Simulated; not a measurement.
# Relaxation around Ge on the Ca site in CaO

Ge on the Ca site in CaO, a crystal with space group Fm3̄m: charge state +1, in a supercell of 54 atoms whose total spin moment was set to 1 μB. The atoms were relaxed with r²SCAN.

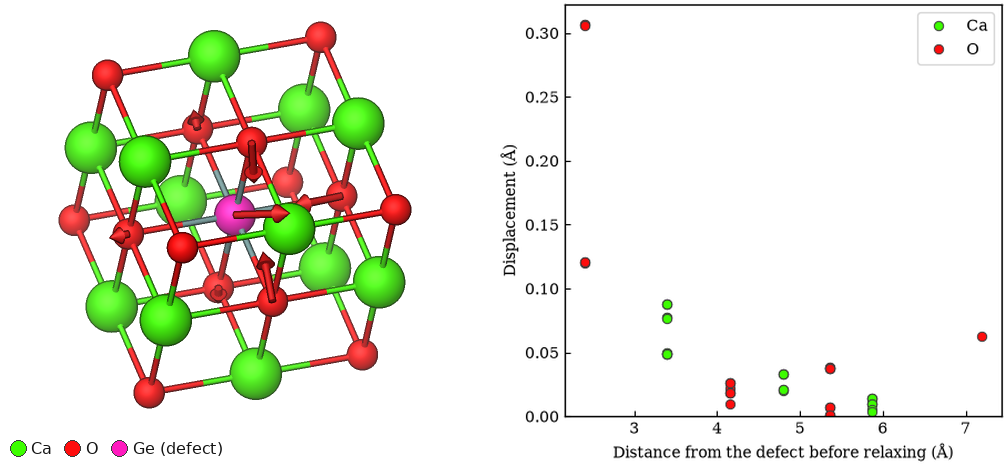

Left: the surroundings of the defect before relaxing, with arrows 4 times as long as the displacements. Right: how far each other atom moves.

The nearest neighbours of the Ge atom are six O. Some of them move toward it and others away: O from 2.40 Å to 1.90–2.74 Å. Ge itself leaves the site's centre by 0.36 Å. The largest displacement of another atom is 0.31 Å; beyond 5.1 Å, half the shortest distance between a defect and its periodic image, no atom moves by more than 0.07 Å.

Cost of the run (relaxation of atoms, r2SCAN, spin-polarised, Ca26GeO27, 54 atoms, charge +1, k-mesh 1×1×1, cutoff 500 eV): 3.9 min of wall time on 4 threads of Arm Neoverse V2, shared host.
